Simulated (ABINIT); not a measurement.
# Phonons q calculation of LaSb (part 1 of 2)

- system: LaSb (2 atoms in the cell)
- method: Kohn-Sham DFT of a periodic cell, PBEsol, JTH PAW PBE v2.0, no spin polarisation (ABINIT 10.8.3)

The structure derives from an entry of the Crystallography Open Database.

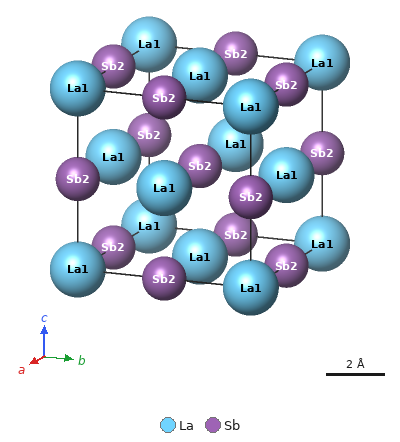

**Figure 1.** The structure (spheres-only view of the cell 4 times as large as that of the calculation, set on its symmetry axes, seen slightly off an axis; atoms are numbered from 1 in the order of the input). An atom can appear more than once, as a periodic image.

## Input file
```
# Datasets
ndtset 2

# Pseudopotentials
pp_dirpath "./"
pseudos "La.GGA_PBE-JTH.xml, Sb.GGA_PBE-JTH.xml"

# Structure
acell 4.5891230099 4.5891230099 4.5891230099 Angstrom
rprim
     0.0000000000     0.7071067812     0.7071067812
     0.7071067812     0.0000000000     0.7071067812
     0.7071067812     0.7071067812     0.0000000000
ntypat 2
znucl 57 51
natom 2
typat 1 2
xred
            0.0            0.0            0.0
            1/2            1/2            1/2

# Plane-wave basis
ecut 15.0
pawecutdg 30.0
pawxcdev 0

# k points
ngkpt 4 4 4
nshiftk 4
shiftk
     0.5000000000     0.5000000000     0.5000000000
     0.5000000000     0.0000000000     0.0000000000
     0.0000000000     0.5000000000     0.0000000000
     0.0000000000     0.0000000000     0.5000000000

# Exchange and correlation
ixc -116133

# Bands and occupations
nband 24
occopt 3
tsmear 0.05 eV

# SCF cycle
nstep 80

# Output
prteig 0
prtebands 0
prtwf 0
prtden 0
prtpot 0

# Dataset 1: ground state
kptopt1 1
tolvrs1 1.0e-11
prtwf1 1
tolwfr1 1.0e-14
nbdbuf1 4
nline1 6

# Dataset 2: atomic displacements at q = 0.5 0.25 0.75
rfphon2 1
rfatpol2 1 2
rfdir2 1 1 1
getwfk2 1
kptopt2 3
nqpt2 1
qpt2 1/2 1/4 3/4
tolvrs2 1.0e-8
```

Run on 4 threads of Arm Neoverse V1, 24 GiB of memory available, shared host.

Launch command:
```bash
mpirun --bind-to none -np 4 abinit run.abi > log 2>&1
```

## Output
```
.Version 10.8.3 of ABINIT
 DATASET    1 : space group Fm -3 m (#225); Bravais cF (face-center cubic)
================================================================================
 Values of the parameters that define the memory need for DATASET  1.
     intxc =       0    ionmov =       0      iscf =      17    lmnmax =      32
     lnmax =       8     mgfft =      32  mpssoang =       4    mqgrid =    3001
     natom =       2  nloc_mem =       2    nspden =       1   nspinor =       1
    nsppol =       1      nsym =      48    n1xccc =       1    ntypat =       2
    occopt =       3   xclevel =       2
       mpw =        1292          nfft =       32768          nkpt =          10
Pmy_natom=         1
 PAW method is used; the additional fine FFT grid is defined by:
   mgfftf=        45    nfftf =     91125
================================================================================
================================================================================

 DATASET    2 : space group Fm -3 m (#225); Bravais cF (face-center cubic)
================================================================================
 Values of the parameters that define the memory need for DATASET  2 (RF).
     intxc =       0      iscf =       7    lmnmax =      32     lnmax =       8
     mgfft =      32  mpssoang =       4    mqgrid =    3001     natom =       2
  nloc_mem =       2    nspden =       1   nspinor =       1    nsppol =       1
      nsym =      48    n1xccc =       1    ntypat =       2    occopt =       3
   xclevel =       2
      nfft =       32768          nkpt =         256
Pmy_natom=         1
================================================================================
================================================================================

--------------------------------------------------------------------------------
------------- Echo of variables that govern the present computation ------------
--------------------------------------------------------------------------------
 -outvars: echo values of preprocessed input variables --------
            acell      8.6721856468E+00  8.6721856468E+00  8.6721856468E+00 Bohr
              amu      1.38905500E+02  1.21753000E+02
             ecut      1.50000000E+01 Hartree
           getwfk1          0
           getwfk2          1
             iscf1         17
             iscf2          7
              ixc     -116133
           jdtset        1    2
                       outvar_i_n : Printing only first  50 k-points.
           kptopt1          1
           kptopt2          3
         kptrlatt        4   -4    4     -4    4    4     -4   -4    4
          kptrlen      4.90572902E+01
            natom           2
            nband1         24
            nband2         24
           nbdbuf1          4
           nbdbuf2          2
           ndtset           2
            ngfft          32      32      32
          ngfftdg1         45      45      45
          ngfftdg2         48      48      48
             nkpt1         10
             nkpt2        256
            nline1          6
            nline2          4
             nqpt1          0
             nqpt2          1
            nstep          80
             nsym          48
           ntypat           2
                       prtocc : prtvol=0, do not print more k-points.
           occopt           3
        optdriver1          0
        optdriver2          1
        pawecutdg      3.00000000E+01 Hartree
         pawxcdev           0
           prtden           0
        prtebands           0
           prteig           0
            prtwf1          1
            prtwf2          0
              qpt1     0.00000000E+00  0.00000000E+00  0.00000000E+00
              qpt2     5.00000000E-01  2.50000000E-01  7.50000000E-01
           rfphon1          0
           rfphon2          1
            rprim      0.0000000000E+00  7.0710678120E-01  7.0710678120E-01
                       7.0710678120E-01  0.0000000000E+00  7.0710678120E-01
                       7.0710678120E-01  7.0710678120E-01  0.0000000000E+00
           shiftk      5.00000000E-01  5.00000000E-01  5.00000000E-01
          spgroup         225
           tolvrs1     1.00000000E-11
           tolvrs2     1.00000000E-08
           tolwfr1     1.00000000E-14
           tolwfr2     0.00000000E+00
           tsmear      1.83746611E-03 Hartree
            typat      1  2
           useylm           1
                       outvars : Printing only first  50 k-points.
           xangst      0.0000000000E+00  0.0000000000E+00  0.0000000000E+00
                       3.2450000001E+00  3.2450000001E+00  3.2450000001E+00
            xcart      0.0000000000E+00  0.0000000000E+00  0.0000000000E+00
                       6.1321612787E+00  6.1321612787E+00  6.1321612787E+00
             xred      0.0000000000E+00  0.0000000000E+00  0.0000000000E+00
                       5.0000000000E-01  5.0000000000E-01  5.0000000000E-01
            znucl       57.00000   51.00000

================================================================================

 chkinp: Checking input parameters for consistency, jdtset=   1.

 chkinp: Checking input parameters for consistency, jdtset=   2.

================================================================================
== DATASET  1 ==================================================================

--- !DatasetInfo
iteration_state: {dtset: 1, }
dimensions: {natom: 2, nkpt: 10, mband: 24, nsppol: 1, nspinor: 1, nspden: 1, mpw: 1292, }
cutoff_energies: {ecut:  15.0, pawecutdg:  30.0, }
electrons: {nelect:   2.60000000E+01, charge:   0.00000000E+00, occopt:   3.00000000E+00, tsmear:   1.83746611E-03, }
meta: {optdriver: 0, ionmov: 0, optcell: 0, iscf: 17, paral_kgb: 0, }
...

 Real(R)+Recip(G) space primitive vectors, cartesian coordinates (Bohr,Bohr^-1):
 R(1)=  0.0000000  6.1321613  6.1321613  G(1)= -0.0815373  0.0815373  0.0815373
 R(2)=  6.1321613  0.0000000  6.1321613  G(2)=  0.0815373 -0.0815373  0.0815373
 R(3)=  6.1321613  6.1321613  0.0000000  G(3)=  0.0815373  0.0815373 -0.0815373
 Unit cell volume ucvol=  4.6118025E+02 bohr^3
 Angles (23,13,12)=  6.00000000E+01  6.00000000E+01  6.00000000E+01 degrees

 Coarse grid specifications (used for wave-functions):

 getcut: wavevector=  0.0000  0.0000  0.0000  ngfft=  32  32  32
         ecut(hartree)=     15.000   => boxcut(ratio)=   2.11646

 Fine grid specifications (used for densities):

 getcut: wavevector=  0.0000  0.0000  0.0000  ngfft=  45  45  45
         ecut(hartree)=     30.000   => boxcut(ratio)=   2.05778

--- Pseudopotential description ------------------------------------------------
- pspini: atom type   1  psp file is ./La.GGA_PBE-JTH.xml
 Pseudopotential format is: paw10
 basis_size (lnmax)=  8 (lmn_size= 32), orbitals=   0   0   1   1   2   2   3   3
 Spheres core radius: rc_sph= 2.51647158
 Shapefunction is SIN type: shapef(r)=[sin(pi*r/rshp)/(pi*r/rshp)]**2
 Radius for shape functions =  1.95079210
 Compensation charge density is not taken into account in XC energy/potential

- pspini: atom type   2  psp file is ./Sb.GGA_PBE-JTH.xml
 Pseudopotential format is: paw10
 basis_size (lnmax)=  6 (lmn_size= 18), orbitals=   0   0   1   1   2   2
 Spheres core radius: rc_sph= 2.40089151
 Shapefunction is BESSEL type: shapef(r,l)=aa(1,l)*jl(q(1,l)*r)+aa(2,l)*jl(q(2,l)*r)
 Radius for shape functions =  2.00542650
 Compensation charge density is not taken into account in XC energy/potential

   2.31748823E+03                                ecore*ucvol(ha*bohr**3)
--------------------------------------------------------------------------------

================================================================================

--- !BeginCycle
iteration_state: {dtset: 1, }
solver: {iscf: 17, nstep: 80, nline: 6, wfoptalg: 10, }
tolerances: {tolwfr: 1.00E-14, tolvrs: 1.00E-11, }
...

     iter   Etot(hartree)      deltaE(h)  residm     nres2
 ETOT  1  -113.30975813234    -1.133E+02 7.449E+00 1.183E+00
 ETOT  2  -114.74758078390    -1.438E+00 2.878E-03 2.259E+00
 ETOT  3  -114.73743216270     1.015E-02 1.213E-03 9.015E-01
 ETOT  4  -114.73056867085     6.863E-03 2.335E-03 1.997E-02
 ETOT  5  -114.73074118329    -1.725E-04 3.506E-05 1.081E-02
 ETOT  6  -114.73068067355     6.051E-05 1.578E-05 1.456E-03
 ETOT  7  -114.73067981927     8.543E-07 1.014E-06 4.034E-04
 ETOT  8  -114.73067666588     3.153E-06 1.457E-06 5.979E-06
 ETOT  9  -114.73067681195    -1.461E-07 2.279E-08 1.030E-06
 ETOT 10  -114.73067680430     7.649E-09 1.732E-09 2.542E-07
 ETOT 11  -114.73067680243     1.871E-09 4.755E-10 8.091E-09
 ETOT 12  -114.73067680247    -4.175E-11 1.422E-11 4.589E-10
 ETOT 13  -114.73067680247    -4.150E-12 5.412E-14 3.961E-11
 ETOT 14  -114.73067680247    -1.890E-12 9.956E-15 2.124E-12

 At SCF step   14  max residual=  9.96E-15 < tolwfr=  1.00E-14 AND nres2   =  2.12E-12 < tolvrs=  1.00E-11 =>converged.

 Cartesian components of stress tensor (hartree/bohr^3)
  sigma(1 1)=  2.75023667E-05  sigma(3 2)=  0.00000000E+00
  sigma(2 2)=  2.75023667E-05  sigma(3 1)=  0.00000000E+00
  sigma(3 3)=  2.75023667E-05  sigma(2 1)=  0.00000000E+00

--- !ResultsGS
iteration_state: {dtset: 1, }
comment   : Summary of ground state results
lattice_vectors:
- [  0.0000000,   6.1321613,   6.1321613, ]
- [  6.1321613,   0.0000000,   6.1321613, ]
- [  6.1321613,   6.1321613,   0.0000000, ]
lattice_lengths: [   8.67219,    8.67219,    8.67219, ]
lattice_angles: [ 60.000,  60.000,  60.000, ] # degrees, (23, 13, 12)
lattice_volume:   4.6118025E+02
convergence: {deltae: -1.890E-12, res2:  2.124E-12, residm:  9.956E-15, diffor: null, }
etotal    :  -1.14730677E+02
entropy   :   0.00000000E+00
fermie    :   1.64665216E-01
cartesian_stress_tensor: # hartree/bohr^3
- [  2.75023667E-05,   0.00000000E+00,   0.00000000E+00, ]
- [  0.00000000E+00,   2.75023667E-05,   0.00000000E+00, ]
- [  0.00000000E+00,   0.00000000E+00,   2.75023667E-05, ]
pressure_GPa:  -8.0915E-01
xred      :
- [  0.0000E+00,   0.0000E+00,   0.0000E+00, La]
- [  5.0000E-01,   5.0000E-01,   5.0000E-01, Sb]
cartesian_forces: # hartree/bohr
- [ -0.00000000E+00,  -0.00000000E+00,  -0.00000000E+00, ]
- [ -0.00000000E+00,  -0.00000000E+00,  -0.00000000E+00, ]
force_length_stats: {min:   0.00000000E+00, max:   0.00000000E+00, mean:   0.00000000E+00, }
...

 Integrated electronic density in atomic spheres:
 ------------------------------------------------
 Atom  Sphere_radius  Integrated_density
    1        2.51647          7.86261778
    2        2.40089         12.60103315

================================================================================

 ----iterations are completed or convergence reached----

 Mean square residual over all n,k,spin=   49.567E-16; max=  99.559E-16
 reduced coordinates (array xred) for    2 atoms
       0.000000000000      0.000000000000      0.000000000000
       0.500000000000      0.500000000000      0.500000000000
 rms dE/dt=  0.0000E+00; max dE/dt=  0.0000E+00; dE/dt below (all hartree)
    1       0.000000000000      0.000000000000      0.000000000000
    2       0.000000000000      0.000000000000      0.000000000000

 cartesian coordinates (angstrom) at end:
    1      0.00000000000000     0.00000000000000     0.00000000000000
    2      3.24500000006125     3.24500000006125     3.24500000006125

 cartesian forces (hartree/bohr) at end:
    1     -0.00000000000000    -0.00000000000000    -0.00000000000000
    2     -0.00000000000000    -0.00000000000000    -0.00000000000000
 frms,max,avg= 0.0000000E+00 0.0000000E+00   0.000E+00  0.000E+00  0.000E+00 h/b

 cartesian forces (eV/Angstrom) at end:
    1     -0.00000000000000    -0.00000000000000    -0.00000000000000
    2     -0.00000000000000    -0.00000000000000    -0.00000000000000
 frms,max,avg= 0.0000000E+00 0.0000000E+00   0.000E+00  0.000E+00  0.000E+00 e/A
 length scales=  8.672185646813  8.672185646813  8.672185646813 bohr
              =  4.589123009900  4.589123009900  4.589123009900 angstroms
 Fermi (or HOMO) energy (hartree) =   0.16467   Average Vxc (hartree)=  -0.35296
 Eigenvalues (hartree) for nkpt=  10  k points:
 kpt#   1, nband= 24, wtk=  0.09375, kpt= -0.1250 -0.2500  0.0000 (reduced coord)
  -1.03090   -0.84993   -0.84990   -0.84892   -0.84888   -0.84888   -0.43353   -0.42943
  -0.42902   -0.14773    0.09635    0.13720    0.14388    0.19785    0.23374    0.23575
   0.24398    0.24684    0.24731    0.25290    0.25621    0.26129    0.28368    0.31142
      occupation numbers for kpt#   1
   2.00000    2.00000    2.00000    2.00000    2.00000    2.00000    2.00000    2.00000
   2.00000    2.00000    2.00000    2.00000    1.99998    0.00000    0.00000    0.00000
   0.00000    0.00000    0.00000    0.00000    0.00000    0.00000    0.00000    0.00000
 prteigrs : prtvol=0 or 1, do not print more k-points.
```
